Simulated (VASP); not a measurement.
## Run report: NiO, band-structure run (part 1 of 2)

System: NiO (Fm-3m, 4 atoms in the cell).
Method: Kohn-Sham DFT of a periodic cell, PBE, DFT+U, VASP PAW PBE potentials, recommended, spin-polarised (VASP 6.6.1).

The structure derives from an entry of the Crystallography Open Database.

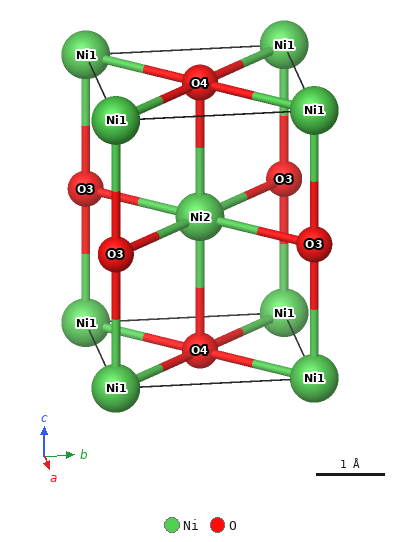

The structure as given in the input (ball-and-stick view of the cell of the calculation, seen at an oblique angle; atoms are numbered from 1 in the order of the input). Near neighbours in the crystal (not all of them lie inside the picture): Ni has 6 O at 2.09 Å; O has 6 Ni at 2.09 Å.

### INCAR
```
PREC     = Accurate       # precision mode
ENCUT    = 520            # plane-wave cutoff, eV
EDIFF    = 1E-7           # SCF threshold, eV
ISMEAR   = 0              # smearing method
SIGMA    = 0.02           # smearing width, eV
LREAL    = F              # projectors in reciprocal space
LASPH    = T              # aspherical terms in the spheres
NELM     = 120            # most SCF steps
ALGO     = Normal         # electronic algorithm
ISIF     = 2              # what is computed and relaxed
LWAVE    = F              # write WAVECAR
LCHARG   = F              # write CHGCAR
ISPIN    = 2              # spin polarisation
MAGMOM   = 2 -2 0 0       # initial moments
LORBIT   = 11             # projections on sites
LMAXMIX  = 4              # l up to which the mixer works
LDAU     = T              # DFT+U
LDAUTYPE = 2            
LDAUL    = 2 -1           # shell
LDAUU    = 8.2 0          # U, eV
LDAUJ    = 0 0          
LDAUPRINT= 1            
GGA      = PE             # functional
```

### KPOINTS
```
regular mesh
0
Gamma
  10 10 8
```

### KPOINTS_OPT
```
path GXMGZRAZ,XR,MA
20
line-mode
reciprocal
 0.0000000000  0.0000000000  0.0000000000  G
 0.0000000000  0.5000000000  0.0000000000  X

 0.0000000000  0.5000000000  0.0000000000  X
 0.5000000000  0.5000000000  0.0000000000  M

 0.5000000000  0.5000000000  0.0000000000  M
 0.0000000000  0.0000000000  0.0000000000  G

 0.0000000000  0.0000000000  0.0000000000  G
 0.0000000000  0.0000000000  0.5000000000  Z

 0.0000000000  0.0000000000  0.5000000000  Z
 0.0000000000  0.5000000000  0.5000000000  R

 0.0000000000  0.5000000000  0.5000000000  R
 0.5000000000  0.5000000000  0.5000000000  A

 0.5000000000  0.5000000000  0.5000000000  A
 0.0000000000  0.0000000000  0.5000000000  Z

 0.0000000000  0.5000000000  0.0000000000  X
 0.0000000000  0.5000000000  0.5000000000  R

 0.5000000000  0.5000000000  0.0000000000  M
 0.5000000000  0.5000000000  0.5000000000  A
```

### POSCAR
```
NiO                                     
1.0
    0.0000000000      2.0883677127     -2.0883677127
    0.0000000000      2.0883677127      2.0883677127
    4.1765083146      0.0000000000      0.0000000000
  Ni              O             
     2     2
Direct
     0.0000000000000000    0.0000000000000000    0.0000000000000000
     0.5000000000000000    0.5000000000000000    0.5000000000000000
     0.0000000000000000    0.0000000000000000    0.5000000000000000
     0.5000000000000000    0.5000000000000000    0.0000000000000000
```

Run as:
```bash
cat potpaw_PBE.64/Ni/POTCAR potpaw_PBE.64/O/POTCAR > POTCAR
mpirun -np 1 vasp_std > vasp.out
```

### OSZICAR
```
N       E                     dE             d eps       ncg     rms          rms(c)
DAV:   1     0.260389439139E+03    0.26039E+03   -0.16223E+04  8568   0.215E+03
DAV:   2     0.132577833684E+02   -0.24713E+03   -0.23151E+03  8756   0.401E+02
DAV:   3    -0.161395354159E+02   -0.29397E+02   -0.28431E+02  9488   0.163E+02
DAV:   4    -0.168891461127E+02   -0.74961E+00   -0.74656E+00  9332   0.273E+01
DAV:   5    -0.169049943878E+02   -0.15848E-01   -0.15843E-01 10024   0.382E+00    0.239E+01
DAV:   6    -0.175403112110E+02   -0.63532E+00   -0.39988E+01 12956   0.145E+02    0.288E+01
DAV:   7    -0.191125212455E+02   -0.15722E+01   -0.68178E+00  9496   0.417E+01    0.160E+01
DAV:   8    -0.194575492478E+02   -0.34503E+00   -0.13587E+00 11388   0.223E+01    0.110E+01
DAV:   9    -0.198843633409E+02   -0.42681E+00   -0.41100E-01 11816   0.184E+01    0.212E+00
DAV:  10    -0.198901751658E+02   -0.58118E-02   -0.19961E-01 12280   0.769E+00    0.848E-01
DAV:  11    -0.198946381591E+02   -0.44630E-02   -0.56295E-02  8892   0.212E+00    0.442E-01
DAV:  12    -0.198965685091E+02   -0.19304E-02   -0.27554E-03 13396   0.113E+00    0.214E-01
DAV:  13    -0.198971423479E+02   -0.57384E-03   -0.13974E-03  8932   0.941E-01    0.116E-01
DAV:  14    -0.198972281882E+02   -0.85840E-04   -0.39541E-04 11748   0.431E-01    0.343E-02
DAV:  15    -0.198972273914E+02    0.79681E-06   -0.11156E-04 10948   0.146E-01    0.945E-03
DAV:  16    -0.198972283270E+02   -0.93558E-06   -0.47304E-06  9400   0.305E-02    0.599E-03
DAV:  17    -0.198972286436E+02   -0.31658E-06   -0.64365E-07  9876   0.149E-02    0.415E-03
DAV:  18    -0.198972285073E+02    0.13627E-06   -0.46640E-07  9348   0.726E-03    0.166E-03
DAV:  19    -0.198972284433E+02    0.63952E-07   -0.11823E-07  5052   0.484E-03
   1 F= -.19897228E+02 E0= -.19897228E+02  d E =-.238259E-31  mag=     0.0000
       N       E                     dE             ncg
DAV:   1     0.295397686670E+05   -0.51454E+05     8528
DAV:   2     0.498849189095E+04   -0.24551E+05     8752
DAV:   3     0.206748494829E+04   -0.29210E+04     9996
DAV:   4     0.199368226110E+04   -0.73803E+02     9000
DAV:   5     0.199203520786E+04   -0.16471E+01    10732
DAV:   6     0.199198277942E+04   -0.52428E-01     9672
DAV:   7     0.199198023943E+04   -0.25400E-02    11984
DAV:   8     0.199198020707E+04   -0.32363E-04     8212
DAV:   9     0.199198020575E+04   -0.13151E-05     5788
DAV:  10     0.199198020569E+04   -0.64298E-07     4868
       N       E                     dE             ncg
DAV:   1     0.472119265714E+05   -0.76762E+05     6112
DAV:   2     0.298492518431E+05   -0.17363E+05     6160
DAV:   3     0.278921652328E+05   -0.19571E+04     6956
DAV:   4     0.278444149980E+05   -0.47750E+02     6648
DAV:   5     0.278432698837E+05   -0.11451E+01     7548
DAV:   6     0.278432286028E+05   -0.41281E-01     7216
DAV:   7     0.278432266339E+05   -0.19689E-02     8444
DAV:   8     0.278432266090E+05   -0.24899E-04     6496
DAV:   9     0.278432266081E+05   -0.92306E-06     4464
DAV:  10     0.278432266080E+05   -0.31148E-07     3848
```

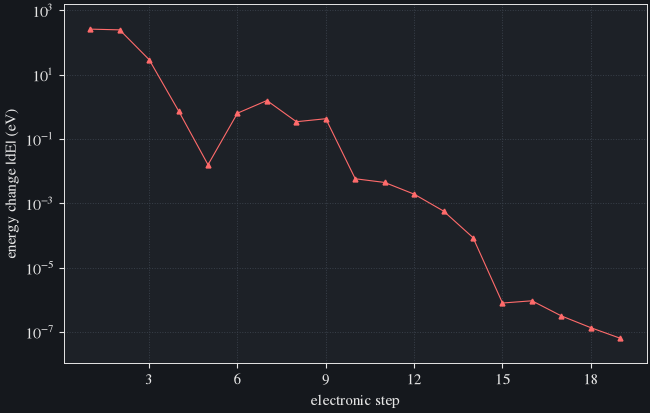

Convergence of the self-consistent field: energy change |dE| against the electronic step. It takes 19 electronic steps. The density is held fixed in the first few steps, and dE rises again when its update begins.

### Parts of OUTCAR
```
PREC = Accurate
   ENCUT = 520
   EDIFF = 1E-7
   ISMEAR = 0
   LREAL = F
   LASPH = T
   NELM = 120
   ISIF = 2
   ISPIN = 2
   LORBIT = 11
   GGA = PE

 ion  position               nearest neighbor table
   1  0.000  0.000  0.000-   3 2.09   3 2.09   4 2.09   4 2.09   4 2.09   4 2.09   2 2.95   2 2.95
                             2 2.95   2 2.95   2 2.95   2 2.95   2 2.95   2 2.95
   2  0.500  0.500  0.500-   4 2.09   4 2.09   3 2.09   3 2.09   3 2.09   3 2.09   1 2.95   1 2.95
                             1 2.95   1 2.95   1 2.95   1 2.95   1 2.95   1 2.95
   3  0.000  0.000  0.500-   1 2.09   1 2.09   2 2.09   2 2.09   2 2.09   2 2.09
   4  0.500  0.500  0.000-   2 2.09   2 2.09   1 2.09   1 2.09   1 2.09   1 2.09

  LATTYP: Found a simple tetragonal cell.
 ALAT       =     2.9533979425
 C/A-ratio  =     1.4141366642

  Lattice vectors:

 A1 = (   0.0000000000,   2.0883677127,  -2.0883677127)
 A2 = (   0.0000000000,   2.0883677127,   2.0883677127)
 A3 = (   4.1765083146,   0.0000000000,   0.0000000000)

Analysis of symmetry for initial positions (statically):
=====================================================================
 Subroutine PRICEL returns following result:

  LATTYP: Found a body centered tetragonal cell.
 ALAT       =     2.9533979425
 C/A-ratio  =     1.4141366642

  Lattice vectors:

 A1 = (  -2.0882541573,  -2.0883677127,   0.0000000000)
 A2 = (  -2.0882541573,   2.0883677127,   0.0000000000)
 A3 = (   2.0882541573,   0.0000000000,  -2.0883677127)

   2 primitive cells build up your supercell.

 Routine SETGRP: Setting up the symmetry group for a
 simple tetragonal supercell.

 Subroutine GETGRP returns: Found 16 space group operations
 (whereof 16 operations were pure point group operations)
 out of a pool of 16 trial point group operations.

The static configuration has the point symmetry D_4h.

Analysis of symmetry for dynamics (positions and initial velocities):
=====================================================================
 Subroutine PRICEL returns following result:

  LATTYP: Found a body centered tetragonal cell.
 ALAT       =     2.9533979425
 C/A-ratio  =     1.4141366642

  Lattice vectors:

 A1 = (  -2.0882541573,  -2.0883677127,   0.0000000000)
 A2 = (  -2.0882541573,   2.0883677127,   0.0000000000)
 A3 = (   2.0882541573,   0.0000000000,  -2.0883677127)

   2 primitive cells build up your supercell.

 Routine SETGRP: Setting up the symmetry group for a
 simple tetragonal supercell.

 Subroutine GETGRP returns: Found 16 space group operations
 (whereof 16 operations were pure point group operations)
 out of a pool of 16 trial point group operations.

The dynamic configuration has the point symmetry D_4h.

Analysis of structural, dynamic, and magnetic symmetry:
=====================================================================
 Subroutine PRICEL returns following result:

  LATTYP: Found a body centered tetragonal cell.
 ALAT       =     2.9533979425
 C/A-ratio  =     1.4141366642

  Lattice vectors:

 A1 = (  -2.0882541573,  -2.0883677127,   0.0000000000)
 A2 = (  -2.0882541573,   2.0883677127,   0.0000000000)
 A3 = (   2.0882541573,   0.0000000000,  -2.0883677127)

   2 primitive cells build up your supercell.

 Routine SETGRP: Setting up the symmetry group for a
 simple tetragonal supercell.

 Subroutine GETGRP returns: Found 16 space group operations
 (whereof 16 operations were pure point group operations)
 out of a pool of 16 trial point group operations.

The overall configuration has the point symmetry D_4h.

 Subroutine INISYM returns: Found 16 space group operations
 (whereof 16 operations are pure point group operations),
 and found     2 'primitive' translations

----------------------------------------------------------------------------------------

                                     Primitive cell

  volume of cell :      18.2149

  direct lattice vectors                    reciprocal lattice vectors
    -2.088254157 -2.088367713  0.000000000    -0.239434457 -0.239421438 -0.239421438
    -2.088254157  2.088367713  0.000000000    -0.239434457  0.239421438 -0.239421438
     2.088254157  0.000000000 -2.088367713     0.000000000  0.000000000 -0.478842875

  length of vectors
     2.953317648  2.953317648  2.953317648     0.414697611  0.414697611  0.478842875

  position of ions in fractional coordinates (direct lattice)
     0.000000000  0.000000000  0.000000000
     0.500000000  0.500000000  0.000000000

  ion indices of the primitive-cell ions
   primitive index   ion index
                 1           1
                 2           3

----------------------------------------------------------------------------------------

 KPOINTS: regular mesh

Automatic generation of k-mesh.
 Grid dimensions read from file:
 generate k-points for:   10   10    8

 Generating k-lattice:

  Cartesian coordinates                     Fractional coordinates (reciprocal lattice)
     0.000000000  0.023942144 -0.023942144     0.100000000  0.000000000  0.000000000
     0.000000000  0.023942144  0.023942144     0.000000000  0.100000000  0.000000000
     0.029929307  0.000000000  0.000000000     0.000000000  0.000000000  0.125000000

  Length of vectors
     0.033859304  0.033859304  0.029929307

  Shift w.r.t. Gamma in fractional coordinates (k-lattice)
     0.000000000  0.000000000  0.000000000

 Subroutine IBZKPT returns following result:
 ===========================================

 Found    105 irreducible k-points:

 Following reciprocal coordinates:
            Coordinates               Weight
  0.000000  0.000000  0.000000      1.000000
  0.100000  0.000000  0.000000      4.000000
  0.200000  0.000000  0.000000      4.000000
  0.300000  0.000000  0.000000      4.000000
  0.400000  0.000000  0.000000      4.000000
  0.500000  0.000000  0.000000      2.000000
  0.100000  0.100000  0.000000      4.000000
  0.200000  0.100000  0.000000      8.000000
  0.300000  0.100000  0.000000      8.000000
  0.400000  0.100000  0.000000      8.000000
  0.500000  0.100000  0.000000      4.000000
  0.200000  0.200000  0.000000      4.000000
  0.300000  0.200000  0.000000      8.000000
  0.400000  0.200000  0.000000      8.000000
  0.500000  0.200000  0.000000      4.000000
  0.300000  0.300000  0.000000      4.000000
  0.400000  0.300000  0.000000      8.000000
  0.500000  0.300000  0.000000      4.000000
  0.400000  0.400000  0.000000      4.000000
  0.500000  0.400000  0.000000      4.000000
  0.500000  0.500000  0.000000      1.000000
  0.000000  0.000000  0.125000      2.000000
  0.100000  0.000000  0.125000      8.000000
  0.200000  0.000000  0.125000      8.000000
 [... further k-points ...]
   k-points           NKPTS =    105   k-points in BZ     NKDIM =    105   number of bands    NBANDS=     20
   number of dos      NEDOS =    301   number of ions     NIONS =      4
   total plane-waves  NPLWV =  18432
   dimension x,y,z NGX =    24 NGY =   24 NGZ =   32
   dimension x,y,z NGXF=    48 NGYF=   48 NGZF=   64
   ions per type =               2   2
   NGX,Y,Z   is equivalent  to a cutoff of  13.51, 13.51, 12.74 a.u.
   NGXF,Y,Z  is equivalent  to a cutoff of  27.02, 27.02, 25.48 a.u.
 SYSTEM =  unknown system
   PREC   = accura    normal or accurate (medium, high low for compatibility)
   ISTART =      0    job   : 0-new  1-cont  2-samecut
   ICHARG =      2    charge: 1-file 2-atom 10-const
   ISPIN  =      2    spin polarized calculation?
   LNONCOLLINEAR =      F non collinear calculations
   LSORBIT =      F    spin-orbit coupling
   LASPH  =      T    aspherical Exc in radial PAW
   ENCUT  =  520.0 eV  38.22 Ry    6.18 a.u.   5.49  5.49  7.77*2*pi/ulx,y,z
   NELM   =    120;   NELMIN=  2; NELMDL= -5     # of ELM steps
   EDIFF  = 0.1E-06   stopping-criterion for ELM
   LREAL  =      F    real-space projection
   EDIFFG = 0.1E-05   stopping-criterion for IOM
   NSW    =      0    number of steps for IOM
   IBRION =     -1    ionic relax: 0-MD 1-quasi-New 2-CG
   NFREE  =      0    steps in history (QN), initial steepest desc. (CG)
   ISIF   =      2    stress and relaxation
   ISYM   =      2    0-nonsym 1-usesym 2-fastsym
   POTIM  = 0.5000    time-step for ionic-motion
   TEBEG  =    0.0;   TEEND  =   0.0 temperature during run
   PSTRESS=    0.0 pullay stress
   NELECT =      32.0000    total number of electrons
   NUPDOWN=      -1.0000    fix difference up-down
   EMIN   =  10.00;   EMAX   =-10.00  energy-range for DOS
   EFERMI =   0.00;   METHOD = LEGACY
   ISMEAR =     0;   SIGMA  =   0.02  broadening in eV -4-tet -1-fermi 0-gaus
   EFERMI_NEDOS =   21; number of points for ismear=-14 and -15
   IALGO  =     38    algorithm
   IMIX   =      4    mixing-type and parameters
     AMIX     =   0.40;   BMIX     =  1.00
     AMIX_MAG =   1.60;   BMIX_MAG =  1.00
  volume/ion in A,a.u.               =       9.11        61.46
  Fermi-wavevector in a.u.,A,eV,Ry     =   1.567854  2.962815 33.445398  2.458167
  Thomas-Fermi vector in A             =   2.669972
   LORBIT       =     11    0 simple, 1 ext, 2 COOP (PROOUT), +10 PAW based schemes
 LDA+U is selected, type is set to LDAUTYPE =  2
   angular momentum for each species LDAUL =     2   -1
   U (eV)           for each species LDAUU =   8.2  0.0
   J (eV)           for each species LDAUJ =   0.0  0.0
   GGA     = PE    functional components
   LHFCALC =     F    Hartree Fock is set to
   AEXX    =    0.0000 exact exchange contribution
   IVDW    =     0    specifies the selected vdW correction
   LEPSILON=     F    determine dielectric tensor
   LRPA    =     F    only Hartree local field effects (RPA)
 spin polarized calculation
 Gauss-broadening in eV      SIGMA  =   0.02
  energy-cutoff  :      520.00
  volume of cell :       36.43
 maximum number of plane-waves:      1008
 NGX is ok and might be reduce to    24
   NGX = 11   NGY = 11   NGZ = 15

 number of electron      31.9999976 magnetization      -0.0000000

atom =   1  type =  1  l = 2

 onsite density matrix

spin component  1

  0.9905 -0.0000 -0.0000 -0.0000 -0.0000
 -0.0000  0.9902  0.0000  0.0000 -0.0000
 -0.0000  0.0000  1.0519 -0.0000 -0.0000
 -0.0000  0.0000 -0.0000  0.9905  0.0000
 -0.0000 -0.0000 -0.0000  0.0000  1.0519

spin component  2

  0.9892  0.0000  0.0000 -0.0000 -0.0000
  0.0000  0.9894 -0.0000 -0.0000 -0.0000
  0.0000 -0.0000  0.1156  0.0000  0.0003
 -0.0000 -0.0000  0.0000  0.9892 -0.0000
 -0.0000 -0.0000  0.0003 -0.0000  0.1153

 occupancies and eigenvectors
```

Time and hardware: the PBE+U band structure behind this (4 atoms in its input) took 96 s on one MPI rank of Intel Xeon 6975P-C (Granite Rapids). The host was shared, so the time is rough.
